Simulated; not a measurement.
## Ti$_{3}$Al: single-point calculation

- system: Ti$_{3}$Al (8 atoms in the cell)
- method: DFT PBE, scalar-relativistic, plane waves, PAW, no spin polarisation

The structure derives from an entry of the Crystallography Open Database. It belongs to a series of runs on one base structure; here: all atoms moved at random, sigma 0.15 A a component, cell strained at random, sigma 0.01. Figures and captions count atoms from 1; the log counts them from 0 in places.

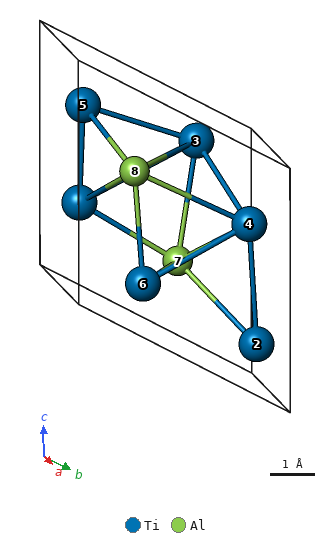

*The structure as given in the input (ball-and-stick view of the cell of the calculation, set on other vectors, seen slightly off an axis; atoms are numbered from 1 in the order of the input). An atom can appear more than once, as a periodic image.*

## Input file
```yaml
crystal:
  lattice:
    - [5.7584471464, -0.0602097563, 0.0143102873]
    - [-2.9313667517, 5.0424800453, -0.0768231976]
    - [0.0115722218, -0.0650536166, 4.6682592968]
  atoms:
    - { symbol: Ti, position: [0.7901996857, 0.1457123281, 0.2248218401] }
    - { symbol: Ti, position: [0.7064515075, 0.8928785937, 0.7143553152] }
    - { symbol: Ti, position: [0.8436179633, 0.6981281251, 0.2296428487] }
    - { symbol: Ti, position: [0.1970726581, 0.8601175383, 0.711251815] }
    - { symbol: Ti, position: [0.3873342629, 0.1544069077, 0.2758920469] }
    - { symbol: Ti, position: [0.1333327527, 0.3380698401, 0.8163562645] }
    - { symbol: Al, position: [0.2748297228, 0.6009916144, 0.2737274204] }
    - { symbol: Al, position: [0.667161447, 0.3096950525, 0.7539524492] }
basis:
  ecutwfc: 420
kpoints:
  mp_grid: { grid: [6, 6, 8] }
hamiltonian:
  xc: pbe
scf:
  occupations: { method: gaussian, width: 0.15 }
output:
  forces: true
  stress: true
  eigenvalues: true
  write_density: true
  write_potential: true
  elf: true
  volumetric_format: npy
```

Run on 2 threads of Intel Xeon (Sapphire Rapids), 32 GiB of memory available, shared host.

Command:
```bash
dft run input.yaml --threads 2 --pin off --max-ram 5120MiB --backend cpu --events-out ev --progress --plain --runs-dir out
```

## Output
```
Engine: dft, x86_64-unknown-linux-gnu
Pseudopotentials: kind: paw
Pseudopotential: Ti, paw, valence charge 12, recommended cutoff 420 eV (normal), Ti.paw
Pseudopotential: Al, paw, valence charge 3, recommended cutoff 420 eV (normal), Al.paw
Functional definition: PBE
  parameter kappa = 0.804
  parameter beta = 0.06672455060314922
  exchange = pbe_x(kappa = kappa, mu = beta*pi^2/3)
  correlation = pbe_c(beta = beta)
Crystal: 8 atoms, lattice volume = 134.701 Å³
Basis set: ecut = 420 eV, 2661 PW (Γ), exchange–correlation on 80×80×64 points (8 copies of the dense FFT grid, shifted against one another)
Bands: 47, of which v1, the nominal top of the filled ones, is band 39 counted from 1 (38 counted from 0)
Symmetry: 1 space group operations
Space group: P1 (ITA 1), of the structure as read, at distance tolerance 5.1e-5 Å
k-points: 148 of 288 (time reversal used)
Non-local potential: Ti, projectors of the file, l = 0: 3, l = 1: 2, l = 2: 3, l = 3: 1
Non-local potential: Al, projectors of the file, l = 0: 2, l = 1: 2, l = 2: 1
PAW form: soft (Blöchl's): semilocal exchange-correlation on the pseudo side does not see the compensation charge
PAW one-centre angular grid: Ti, 590 points (default); XC on 64 Gauss nodes
PAW one-centre angular grid: Al, 110 points (default); XC on 64 Gauss nodes
Initial density: superposition of atomic densities (neutral atoms: chi_scale 0, normalization atom), corrected by the library's trained network
Initial wavefunctions: pseudopotential atomic-orbital guess
Functional: x = pbe(κ = 0.804, μ = 0.2195149727645171), c = pbe(β = 0.06672455060314922)
SCF iter   1: F=—  HF=-16072.555018 eV  |F-HF|=—  |Δ(HF+E_count)|=         —  Δρ=6.35e-3  dr2=4.35e-2  ethr=1.77e-3  ⟨swp⟩=5.9  Hψ=28095  notcnv=0
preconditioner: auto → Kerker (q_TF=auto, 2.491 Å⁻¹)  [metal: Δε(μ)=0.006 eV  Ē_g=2.902 eV  σ=0.150 eV  W_gap=0.02  n_scr=26 (ndim 8)  ℏωp=17.5 eV  f_vac=0.000  D(μ)=9.48/eV (n_scr^D=98)]
SCF iter   2: F=—  HF=-16072.555781 eV  |F-HF|=—  |Δ(HF+E_count)|=   7.63e-4  Δρ=3.57e-3  dr2=1.30e-2  ethr=5.58e-5  ⟨swp⟩=1.6  Hψ=8412  notcnv=0
SCF iter   3: F=—  HF=-16072.555404 eV  |F-HF|=—  |Δ(HF+E_count)|=   3.77e-4  Δρ=1.04e-3  dr2=1.64e-3  ethr=1.67e-5  ⟨swp⟩=2.0  Hψ=8611  notcnv=0
SCF iter   4: F=—  HF=-16072.555262 eV  |F-HF|=—  |Δ(HF+E_count)|=   1.42e-4  Δρ=3.20e-4  dr2=1.63e-4  ethr=2.10e-6  ⟨swp⟩=2.3  Hψ=8555  notcnv=0
SCF iter   5: F=—  HF=-16072.555254 eV  |F-HF|=—  |Δ(HF+E_count)|=   7.81e-6  Δρ=6.57e-5  dr2=6.70e-6  ethr=2.09e-7  ⟨swp⟩=2.2  Hψ=8588  notcnv=0
SCF iter   6: F=—  HF=-16072.555238 eV  |F-HF|=—  |Δ(HF+E_count)|=   1.62e-5  Δρ=2.15e-5  dr2=6.04e-7  ethr=8.59e-9  ⟨swp⟩=2.0  Hψ=9238  notcnv=0
SCF iter   7: F=-16072.555238 eV  HF=-16072.555238 eV  |F-HF|=1.98e-8  |Δ(HF+E_count)|=   7.03e-8  Δρ=4.89e-6  dr2=3.69e-8  ethr=1.28e-10  ⟨swp⟩=11.8  Hψ=44663  notcnv=0
SCF 1 converged in 7 iterations: F = -16072.555238 eV  dr2 = 3.69e-8
  greatest PAW one-centre occupation: 0.999 electrons in one spin orbital (limit 2), on the Ti atom at site 2 (counted from 0), in its partial waves of l = 0
SCF converged after 7 iterations
Free energy (F): -16072.555238 eV
Harris-Foulkes:  -16072.555238 eV  (|F-HF|=1.98e-8)
Internal energy: -16072.448316 eV  (E = F + TS)
E sigma→0 (E₀):  -16072.501777 eV
Entropy (-TS):   -0.106922 eV (-13.365 meV/atom)
Fermi energy:    11.999614 eV
--- Per-component energies (eV) ---
  E_band       = -982.253318
  E_kinetic    = 1691.768882
  E_local      = -5902.072844  (includes V_loc(G=0)·N_el)
  E_nonlocal   = 75.489313
  E_hartree    = 2492.476905
  E_xc         = -666.842864
  E_vxc        = -792.974649  (∫ρ·V_xc dr)
  E_paw        = -7224.875144  (= ΣΔE_a)
  E_vpaw       = -1039.419391  (= ΣTr[D̂ρ^β])
  E_aug_tail   = 0.000719  (compensation charges beyond the density's cutoff)
  E_ewald      = -6538.393283
  E_smearing   = -0.106922  (= −TS)
  E_closure    = 0.000000  (closes the sum)
  Σ components = -16072.555238   (vs F -16072.555238, Δ=0.00e0)
--- Forces (eV/Å), atoms counted from 1 ---
  atom   1  Ti     1.12326561    -0.00508302     1.05689987
  atom   2  Ti    -0.58514503    -2.60913046     0.14645126
  atom   3  Ti     0.45513404    -0.80202492    -0.30172659
  atom   4  Ti    -0.40848713    -0.86783755     1.55107269
  atom   5  Ti    -3.21680027     0.06683106    -0.86681306
  atom   6  Ti     2.59833097    -0.06825928    -2.27694708
  atom   7  Al     1.05608591     1.80681470     0.63868011
  atom   8  Al    -1.02240728     2.47867386     0.05237379
  max |Σ_I F_I| component: 2.32e-5 eV/Å
--- Stress (GPa, compression-positive) ---
        5.320101       1.750189      -0.406763
        1.750188       3.379598       3.831263
       -0.406763       3.831263       7.844679
  P = ⅓ Tr σ = 5.5148 GPa (55.148 kbar)
--- Band table (eV; the first three rows and the last of 148) ---
  k-point 0: bands = ["-44.6802", "-44.5447", "-44.4896", "-44.4282", "-44.3278", "-44.1355", "-21.2986", "-21.1487", "-21.0719", "-21.0185", "-21.0086", "-20.9677", "-20.9038", "-20.8984", "-20.8186", "-20.7164", "-20.6760", "-20.6520", "-20.5519", "-20.4714", "-20.4076", "-20.3602", "-20.2472", "-20.1041", "4.4414", "7.1325", "9.4813", "9.6422", "9.6842", "9.7837", "10.0389", "10.3218", "10.4188", "10.8135", "10.8709", "11.1046", "11.2917", "11.5651", "11.7603", "12.0695", "12.3733", "12.6847", "12.7407", "12.8985", "13.1591", "13.6160", "13.7504"]
  k-point 1: bands = ["-44.6793", "-44.5428", "-44.4907", "-44.4291", "-44.3270", "-44.1372", "-21.2989", "-21.1445", "-21.0803", "-21.0260", "-21.0161", "-20.9671", "-20.9174", "-20.8803", "-20.8014", "-20.7093", "-20.6794", "-20.6478", "-20.5519", "-20.4742", "-20.4094", "-20.3577", "-20.2556", "-20.1050", "4.5558", "7.0753", "9.5124", "9.6071", "9.6706", "9.8234", "10.0408", "10.1906", "10.3232", "10.7782", "10.9476", "11.1692", "11.3167", "11.5683", "11.7683", "12.1814", "12.4340", "12.6089", "12.7828", "12.9822", "13.1752", "13.5778", "13.7460"]
  k-point 2: bands = ["-44.6770", "-44.5371", "-44.4944", "-44.4313", "-44.3249", "-44.1416", "-21.2989", "-21.1396", "-21.0943", "-21.0383", "-21.0316", "-20.9731", "-20.9244", "-20.8545", "-20.7691", "-20.6979", "-20.6772", "-20.6428", "-20.5523", "-20.4808", "-20.4111", "-20.3536", "-20.2773", "-20.1070", "4.8864", "6.8940", "9.2452", "9.3604", "9.7714", "9.9416", "9.9996", "10.1817", "10.3774", "10.8044", "11.0546", "11.3118", "11.3736", "11.6396", "11.7775", "12.1945", "12.4742", "12.6260", "12.8095", "13.0843", "13.2333", "13.5235", "13.7364"]
  k-point 147: bands = ["-44.6716", "-44.5153", "-44.5075", "-44.4400", "-44.3236", "-44.1491", "-21.2287", "-21.1388", "-21.0843", "-21.0104", "-20.9937", "-20.9639", "-20.9050", "-20.8248", "-20.7651", "-20.7355", "-20.7110", "-20.6376", "-20.6270", "-20.4920", "-20.4215", "-20.3627", "-20.3147", "-20.1247", "6.5363", "6.7462", "8.2481", "8.4046", "9.7973", "9.9216", "10.0174", "10.1160", "10.5088", "10.7112", "11.2653", "11.4451", "11.5581", "11.7921", "11.9323", "12.1102", "12.2836", "12.4125", "12.4781", "12.6728", "13.2060", "13.3137", "13.5457"]
```

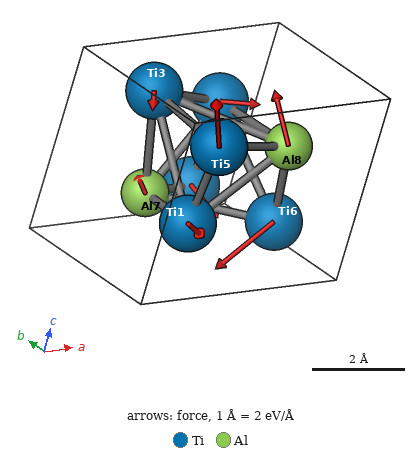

*Forces on the atoms as red arrows (ball-and-stick view of the cell of the calculation, set on other vectors, seen slightly off an axis; atoms are numbered from 1 in the order of the input).*

The largest act on Ti6 (3.46 eV/Å); Ti5 (3.33 eV/Å); Al8 (2.68 eV/Å); Ti2 (2.68 eV/Å), among others. The geometry is not a stationary point of this energy.

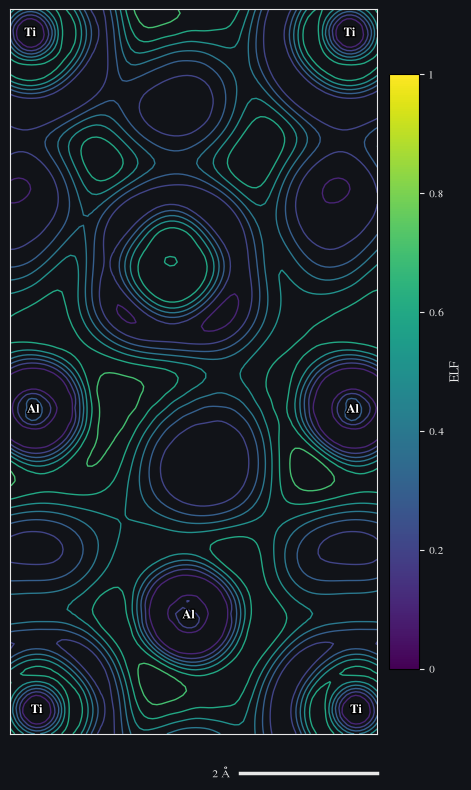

*Electron localisation function on the (011) plane of the conventional cell.*

Atoms in the plane: Ti and Al. Ti–Al (2.61 Å): the ELF is about 0.40 at the midpoint, which marks metallic bonding.  The strong features right at Ti lie inside the PAW spheres (semicore, d or f shells) and say nothing about bonding. Core electrons are frozen (PAW), so the fields are smoothed inside the atomic spheres.

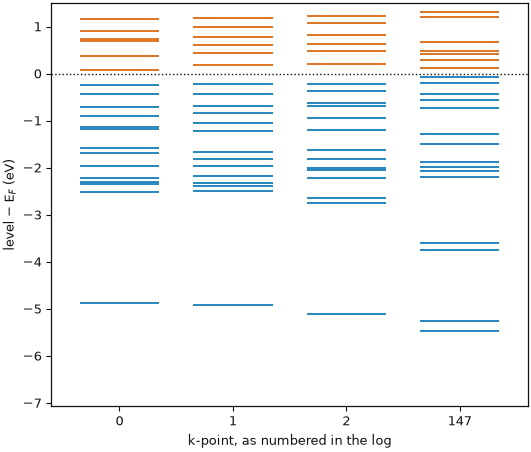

*Kohn–Sham levels near the Fermi level (dotted) at the few k-points that the log prints; levels within 0.02 eV of each other stand side by side.*

The system is metallic on the full mesh.

## Key numbers

```json
{"quantity": "outcome", "value": "converged"}
{"quantity": "space group (tolerance 0.01 Å)", "value": "P1 (1)"}
{"quantity": "electrons treated", "value": "78"}
{"quantity": "free energy", "value": "−16072.5552 eV"}
{"quantity": "Fermi energy", "value": "12.000 eV"}
{"quantity": "gap on the k-point mesh", "value": "none (metallic)"}
{"quantity": "pressure", "value": "5.51 GPa"}
{"quantity": "largest force (length of the vector)", "value": "3.455 eV/Å"}
{"quantity": "wall time", "value": "35 s (CPU time 70 s)"}
{"quantity": "peak memory", "value": "0.9 GiB"}
```
